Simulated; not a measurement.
**CH$_{7}$InSSi: molecular dynamics (part 1 of 2)**

System: CH$_{7}$InSSi, SMILES [CH3][InH][S][SiH3].
Method: RKS PBE-d4/def2-SVP.

The geometry comes from this level: PBE0-D4/def2-TZVP.

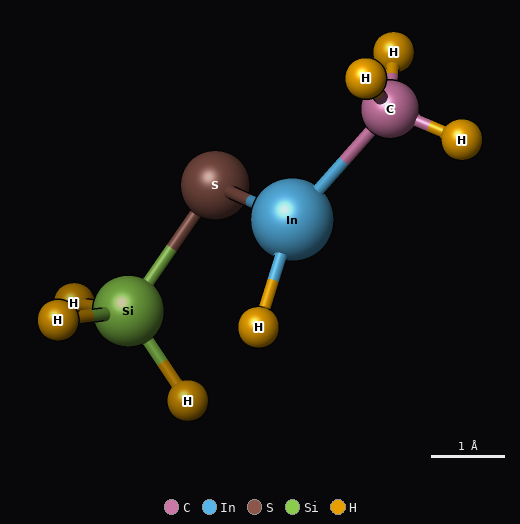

**Figure 1.** The structure as given in the input (ball-and-stick view, seen at a tilt). Sticks mark near contacts. Bond lengths as drawn: C–H 1.09 Å, C–In 2.14 Å, H–In 1.72 Å, H–Si 1.49 Å, In–S 2.41 Å and S–Si 2.13 Å.

Key numbers

```json
{"quantity": "outcome", "value": "finished"}
{"quantity": "mean temperature over the second half", "value": "676 K"}
{"quantity": "trajectory", "value": "30 steps, 30 fs"}
{"quantity": "ensemble", "value": "nve"}
{"quantity": "temperature in the input", "value": "1500 K"}
{"quantity": "time step", "value": "1 fs"}
{"quantity": "potential energy (last step)", "value": "−25020.8704 eV"}
{"quantity": "mean-field energy (last step)", "value": "−25020.6071 eV"}
{"quantity": "dispersion energy (last step)", "value": "−0.2633 eV"}
{"quantity": "SCF solution under orbital rotations (last step)", "value": "stable"}
{"quantity": "largest force (length of the vector) (last step)", "value": "2.887 eV/Å"}
{"quantity": "dipole moment (last step)", "value": "1.31 D"}
{"quantity": "hardware", "value": "4 threads of Intel Xeon @ 2.50GHz, 15 GiB of memory available, shared host"}
{"quantity": "wall time", "value": "47 s (CPU time 2.8 min)"}
{"quantity": "peak memory", "value": "0.19 GiB"}
```

Remarks

So short a trajectory is not equilibrated.

Input file
```yaml
crystal:
  periodic: [false, false, false]
  atoms:
    - {symbol: C, position_ang: [-0.521767, 2.689280, -0.429255]}
    - {symbol: In, position_ang: [0.108494, 0.651214, -0.568310]}
    - {symbol: S, position_ang: [-0.500012, -0.674306, 1.350109]}
    - {symbol: Si, position_ang: [0.314283, -2.548273, 0.760662]}
    - {symbol: H, position_ang: [0.348092, 3.347980, -0.445402]}
    - {symbol: H, position_ang: [-1.074943, 2.844801, 0.495921]}
    - {symbol: H, position_ang: [-1.157306, 2.942202, -1.279293]}
    - {symbol: H, position_ang: [0.962266, -0.211610, -1.783104]}
    - {symbol: H, position_ang: [0.028243, -3.525873, 1.841768]}
    - {symbol: H, position_ang: [1.786255, -2.473378, 0.560728]}
    - {symbol: H, position_ang: [-0.293605, -3.042037, -0.503834]}
basis:
  gaussian: {orbitals: def2-SVP}
hamiltonian: {xc: {name: PBE}, dispersion: d4}
md: {timestep: 1 fs, n_steps: 30, ensemble: nve, temperature: 1500, initial_velocities: maxwell_boltzmann, seed: 716}
```

Run as:
```bash
dft run in.yaml --threads 4 --pin off --events-out ev --progress --plain --max-ram 10444MiB
```

Output
```
Functional definition: PBE
  name "PBE"
  cite "Perdew, Burke & Ernzerhof, Phys. Rev. Lett. 77, 3865 (1996) doi:10.1103/PhysRevLett.77.3865"
  parent pbe
  parameter kappa = 0.804
  parameter beta = 0.06672455060314922
  exchange = pbe_x(kappa = kappa, mu = beta*pi^2/3)
  correlation = pbe_c(beta = beta)
1281 factors; their error is unknown
mean field evaluation 1: about -25012.1920 eV, gradient 5.9e1 eV
mean field evaluation 2: about -24993.6092 eV, gradient 8.9e1 eV
mean field evaluation 4: about -25021.4363 eV, gradient 5.6e0 eV
mean field evaluation 8: about -25021.5725 eV, gradient 2.5e-1 eV
mean field evaluation 16: about -25021.5093 eV, gradient 1.8e-4 eV
mean field -25021.50925029 eV, -919.5235047599 hartree, gradient 4.0e-5 eV, S^2 0.000000; 0 other end points of the search recorded, 0 dependent functions left out
the calculation of the forces begins
reference -25021.50929944 eV, -919.5235065663 hartree; 32, 32 occupied and 79, 79 virtual orbitals, 1281 factors
md step     0: t =     0.00 fs  T =  1500.0 K  F+E_penalty+E_count = -25021.76828808 eV  E_kin = 1.745010 eV  conserved = -25020.02327810 eV  (27 SCF iters)
these checks for a lower state are left out or cut short: starts, cluster_reference, orbital_swaps, neighbouring_geometries, increment
1281 factors; their error is unknown
mean field -25021.42709491 eV, -919.5204856055 hartree, gradient 1.8e-5 eV, S^2 0.000000; 0 other end points of the search recorded, 0 dependent functions left out
the calculation of the forces begins
reference -25021.42714410 eV, -919.5204874131 hartree; 32, 32 occupied and 79, 79 virtual orbitals, 1281 factors
md step     1: t =     1.00 fs  T =  1434.5 K  F+E_penalty+E_count = -25021.68577485 eV  E_kin = 1.668825 eV  conserved = -25020.01694974 eV  (28 SCF iters, 5 dispersion substeps)
[... from here on the SCF iterations and repeated set-up lines of each step are left out, up to the last step ...]
md step     2: t =     2.00 fs  T =  1314.6 K  F+E_penalty+E_count = -25021.53951583 eV  E_kin = 1.529327 eV  conserved = -25020.01018866 eV  (28 SCF iters, 5 dispersion substeps)
md step     3: t =     3.00 fs  T =  1214.1 K  F+E_penalty+E_count = -25021.42439200 eV  E_kin = 1.412453 eV  conserved = -25020.01193875 eV  (29 SCF iters, 5 dispersion substeps)
md step     4: t =     4.00 fs  T =  1124.0 K  F+E_penalty+E_count = -25021.32262284 eV  E_kin = 1.307570 eV  conserved = -25020.01505266 eV  (29 SCF iters, 5 dispersion substeps)
md step     5: t =     5.00 fs  T =  1011.8 K  F+E_penalty+E_count = -25021.19051012 eV  E_kin = 1.177080 eV  conserved = -25020.01343004 eV  (29 SCF iters, 5 dispersion substeps)
md step     6: t =     6.00 fs  T =   892.5 K  F+E_penalty+E_count = -25021.04808324 eV  E_kin = 1.038271 eV  conserved = -25020.00981236 eV  (29 SCF iters, 5 dispersion substeps)
md step     7: t =     7.00 fs  T =   809.6 K  F+E_penalty+E_count = -25020.94935152 eV  E_kin = 0.941825 eV  conserved = -25020.00752615 eV  (29 SCF iters, 5 dispersion substeps)
md step     8: t =     8.00 fs  T =   792.2 K  F+E_penalty+E_count = -25020.93006361 eV  E_kin = 0.921579 eV  conserved = -25020.00848443 eV  (29 SCF iters, 5 dispersion substeps)
md step     9: t =     9.00 fs  T =   825.6 K  F+E_penalty+E_count = -25020.97429458 eV  E_kin = 0.960473 eV  conserved = -25020.01382141 eV  (29 SCF iters, 5 dispersion substeps)
md step    10: t =    10.00 fs  T =   845.0 K  F+E_penalty+E_count = -25021.00293925 eV  E_kin = 0.983025 eV  conserved = -25020.01991427 eV  (29 SCF iters, 5 dispersion substeps)
md step    11: t =    11.00 fs  T =   787.6 K  F+E_penalty+E_count = -25020.93460513 eV  E_kin = 0.916252 eV  conserved = -25020.01835361 eV  (28 SCF iters, 5 dispersion substeps)
md step    12: t =    12.00 fs  T =   682.6 K  F+E_penalty+E_count = -25020.80267682 eV  E_kin = 0.794135 eV  conserved = -25020.00854210 eV  (28 SCF iters, 5 dispersion substeps)
md step    13: t =    13.00 fs  T =   640.1 K  F+E_penalty+E_count = -25020.74961235 eV  E_kin = 0.744705 eV  conserved = -25020.00490772 eV  (29 SCF iters, 5 dispersion substeps)
md step    14: t =    14.00 fs  T =   699.0 K  F+E_penalty+E_count = -25020.82665025 eV  E_kin = 0.813186 eV  conserved = -25020.01346389 eV  (29 SCF iters, 5 dispersion substeps)
md step    15: t =    15.00 fs  T =   768.3 K  F+E_penalty+E_count = -25020.91423561 eV  E_kin = 0.893827 eV  conserved = -25020.02040846 eV  (29 SCF iters, 5 dispersion substeps)
md step    16: t =    16.00 fs  T =   760.5 K  F+E_penalty+E_count = -25020.90358377 eV  E_kin = 0.884766 eV  conserved = -25020.01881736 eV  (29 SCF iters, 5 dispersion substeps)
md step    17: t =    17.00 fs  T =   681.8 K  F+E_penalty+E_count = -25020.80682616 eV  E_kin = 0.793222 eV  conserved = -25020.01360447 eV  (29 SCF iters, 5 dispersion substeps)
md step    18: t =    18.00 fs  T =   592.7 K  F+E_penalty+E_count = -25020.69883198 eV  E_kin = 0.689481 eV  conserved = -25020.00935075 eV  (29 SCF iters, 5 dispersion substeps)
md step    19: t =    19.00 fs  T =   547.5 K  F+E_penalty+E_count = -25020.64498799 eV  E_kin = 0.636930 eV  conserved = -25020.00805791 eV  (29 SCF iters, 5 dispersion substeps)
md step    20: t =    20.00 fs  T =   562.0 K  F+E_penalty+E_count = -25020.66450231 eV  E_kin = 0.653839 eV  conserved = -25020.01066287 eV  (29 SCF iters, 5 dispersion substeps)
md step    21: t =    21.00 fs  T =   604.3 K  F+E_penalty+E_count = -25020.71798206 eV  E_kin = 0.703062 eV  conserved = -25020.01491960 eV  (29 SCF iters, 5 dispersion substeps)
md step    22: t =    22.00 fs  T =   628.0 K  F+E_penalty+E_count = -25020.74565519 eV  E_kin = 0.730630 eV  conserved = -25020.01502517 eV  (28 SCF iters, 5 dispersion substeps)
md step    23: t =    23.00 fs  T =   636.2 K  F+E_penalty+E_count = -25020.74999528 eV  E_kin = 0.740165 eV  conserved = -25020.00982978 eV  (29 SCF iters, 5 dispersion substeps)
md step    24: t =    24.00 fs  T =   681.1 K  F+E_penalty+E_count = -25020.80178262 eV  E_kin = 0.792349 eV  conserved = -25020.00943378 eV  (29 SCF iters, 5 dispersion substeps)
md step    25: t =    25.00 fs  T =   761.9 K  F+E_penalty+E_count = -25020.90346377 eV  E_kin = 0.886306 eV  conserved = -25020.01715761 eV  (29 SCF iters, 5 dispersion substeps)
md step    26: t =    26.00 fs  T =   797.8 K  F+E_penalty+E_count = -25020.94923839 eV  E_kin = 0.928069 eV  conserved = -25020.02116939 eV  (29 SCF iters, 5 dispersion substeps)
md step    27: t =    27.00 fs  T =   744.1 K  F+E_penalty+E_count = -25020.88184956 eV  E_kin = 0.865684 eV  conserved = -25020.01616551 eV  (29 SCF iters, 5 dispersion substeps)
md step    28: t =    28.00 fs  T =   659.0 K  F+E_penalty+E_count = -25020.77437419 eV  E_kin = 0.766595 eV  conserved = -25020.00777890 eV  (29 SCF iters, 5 dispersion substeps)
md step    29: t =    29.00 fs  T =   642.6 K  F+E_penalty+E_count = -25020.75163098 eV  E_kin = 0.747571 eV  conserved = -25020.00405989 eV  (29 SCF iters, 5 dispersion substeps)
these checks for a lower state are left out or cut short: starts, cluster_reference, orbital_swaps, neighbouring_geometries, increment
1281 factors; their error is unknown
mean field -25020.60702289 eV, -919.4903485145 hartree, gradient 2.1e-5 eV, S^2 0.000000; 0 other end points of the search recorded, 0 dependent functions left out
the calculation of the forces begins
reference -25020.60707126 eV, -919.4903502922 hartree; 32, 32 occupied and 79, 79 virtual orbitals, 1281 factors
1281 factors; their error is unknown
mean field evaluation 256: about -25020.6574 eV, gradient 2.0e0 eV
mean field -25020.60702289 eV, -919.4903485145 hartree, gradient 2.1e-5 eV, S^2 0.000000; 1 other end points of the search recorded, 0 dependent functions left out
the calculation of the forces begins
reference -25020.60707126 eV, -919.4903502922 hartree; 32, 32 occupied and 79, 79 virtual orbitals, 1281 factors
md step    30: t =    30.00 fs  T =   741.4 K  F+E_penalty+E_count = -25020.87033664 eV  E_kin = 0.862551 eV  conserved = -25020.00778600 eV  (28 SCF iters, 5 dispersion substeps)
```

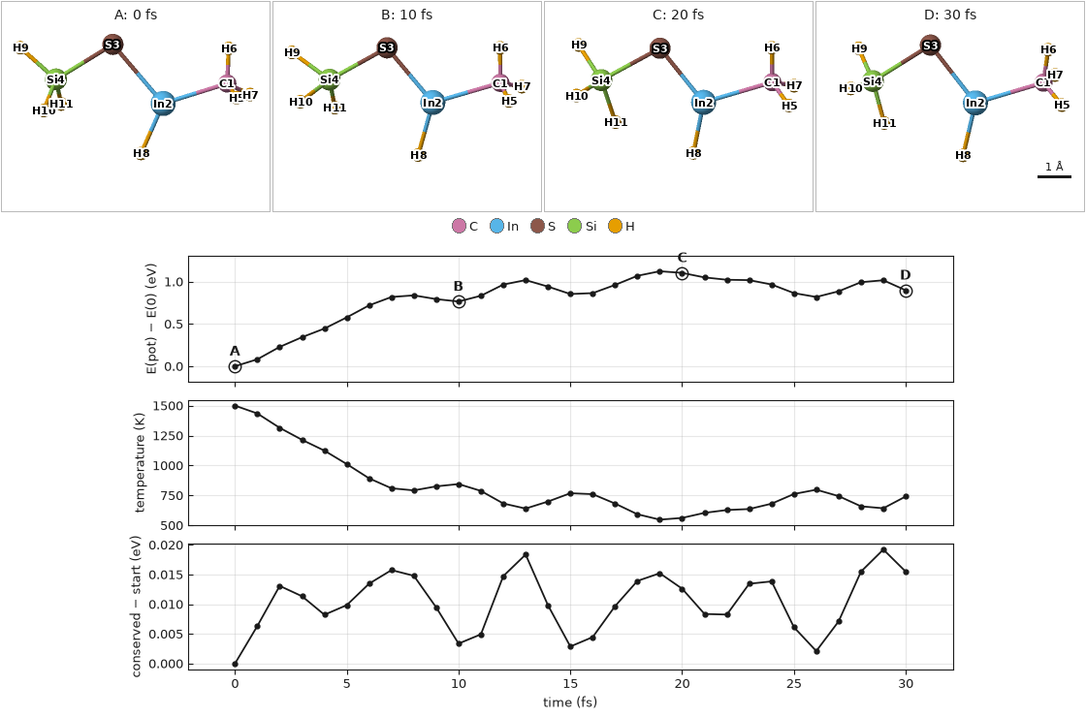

**Figure 2.** Frames of the molecular dynamics (ball-and-stick, seen at a tilt) above the curves, on which the letters mark them. The trajectory kept here has 31 frames over 30 fs. The temperature starts at 1500 K, ranges from 548 to 1500 K and averages 676 K over the second half. The potential energy ends 0.898 eV above its first value. The conserved quantity stays within 0.019 eV. After an unweighted best fit of the last frame on the first, the root-mean-square displacement is 0.59 Å, and H11 has moved furthest (0.95 Å).

```
Total energy: -25020.87038502 eV, -919.5000268943 hartree
Atom 0 at    -0.616988     2.704785    -0.457198 Å, force    -1.878897    -0.445919     2.146428 eV/Å
Atom 1 at     0.121173     0.597746    -0.535093 Å, force     0.186437     2.066792    -1.939854 eV/Å
Atom 2 at    -0.456366    -0.559903     1.332498 Å, force    -0.354048    -0.918302     1.485218 eV/Å
Atom 3 at     0.291852    -2.497750     0.669920 Å, force    -0.473674     1.442585     1.656852 eV/Å
Atom 4 at     0.019549     3.424504    -0.951889 Å, force     0.145298     0.471342    -1.030041 eV/Å
Atom 5 at    -0.770498     3.175144     0.610711 Å, force     0.319937    -1.126352    -1.351399 eV/Å
Atom 6 at    -1.707632     2.554815    -0.845673 Å, force     1.578357     0.625204     0.037439 eV/Å
Atom 7 at     0.654356    -0.140980    -2.051963 Å, force     0.047212     0.024947     0.319377 eV/Å
Atom 8 at    -0.831936    -3.236713     1.241439 Å, force    -0.124623    -1.163881     0.046427 eV/Å
Atom 9 at     1.633853    -2.551684     1.243147 Å, force     0.634358    -0.641818     0.577094 eV/Å
Atom 10 at     0.528542    -2.483752    -0.721235 Å, force    -0.080357    -0.334598    -1.947542 eV/Å
Dipole moment:     0.131652    -0.169638    -0.168306 e Å
```

Trajectory as extended XYZ (Å, eV, eV/Å), 19 of the 31 frames kept, from step=0 to step=30
```
11
Properties=species:S:1:pos:R:3:forces:R:3 step=0 time_fs=0.0 energy=-25021.76829 temperature=1500.0
C    -0.5218    2.6893   -0.4293    0.0401  -0.1638   0.0055
In    0.1085    0.6512   -0.5683    0.1018   0.0737  -0.2403
S    -0.5000   -0.6743    1.3501   -0.3223   0.1930   0.5301
Si    0.3143   -2.5483    0.7607    0.0553  -0.0773  -0.0670
H     0.3481    3.3480   -0.4454    0.4611   0.3256  -0.0080
H    -1.0749    2.8448    0.4959   -0.2893   0.0734   0.4889
H    -1.1573    2.9422   -1.2793   -0.3284   0.1134  -0.4459
H     0.9623   -0.2116   -1.7831    0.1308  -0.1406  -0.1816
H     0.0282   -3.5259    1.8418   -0.0604  -0.2278   0.2402
H     1.7863   -2.4734    0.5607    0.3400  -0.0206  -0.0410
H    -0.2936   -3.0420   -0.5038   -0.1287  -0.1490  -0.2809
11
Properties=species:S:1:pos:R:3:forces:R:3 step=2 time_fs=2.0 energy=-25021.53952 temperature=1314.6
C    -0.5390    2.6969   -0.4376    2.5330  -0.1600  -0.1297
In    0.1085    0.6426   -0.5593    0.1603   0.4658  -0.8833
S    -0.4900   -0.6571    1.3245   -0.4259  -0.0483   1.0630
Si    0.3121   -2.5287    0.7589   -0.3998  -1.3364  -1.1272
H     0.3910    3.3489   -0.4322   -0.7951  -0.3544  -0.3893
H    -1.0273    2.8732    0.4747   -0.9968   0.1883   1.9943
H    -1.2313    2.9124   -1.2136   -0.7279   0.5002  -1.4401
H     0.9146   -0.2082   -1.8393    0.0622  -0.0354  -0.0076
H     0.0115   -3.5904    1.7773   -0.2074   0.1011   0.1753
H     1.7976   -2.5823    0.6525    0.2909   0.2153  -0.1609
H    -0.3171   -3.0693   -0.5972    0.5066   0.4639   0.9054
11
Properties=species:S:1:pos:R:3:forces:R:3 step=3 time_fs=3.0 energy=-25021.42439 temperature=1214.1
C    -0.5449    2.7004   -0.4420    2.2430   0.0178   0.1262
In    0.1086    0.6383   -0.5549    0.2092   0.6537  -1.2445
S    -0.4851   -0.6486    1.3122   -0.4882  -0.1818   1.3471
Si    0.3108   -2.5195    0.7575   -0.3305  -1.8901  -1.3455
H     0.4037    3.3456   -0.4303   -1.1024  -0.4422  -0.5439
H    -1.0169    2.8900    0.4905   -0.7361   0.0680   1.5783
H    -1.2784    2.9040   -1.2002   -0.3324   0.4593  -1.1261
H     0.8918   -0.2072   -1.8679    0.0215   0.0253   0.0977
H     0.0005   -3.6221    1.7478   -0.2578   0.3063   0.1085
H     1.8079   -2.6342    0.6963    0.1030   0.3386  -0.2033
H    -0.3229   -3.0776   -0.6333    0.6706   0.6452   1.2053
```
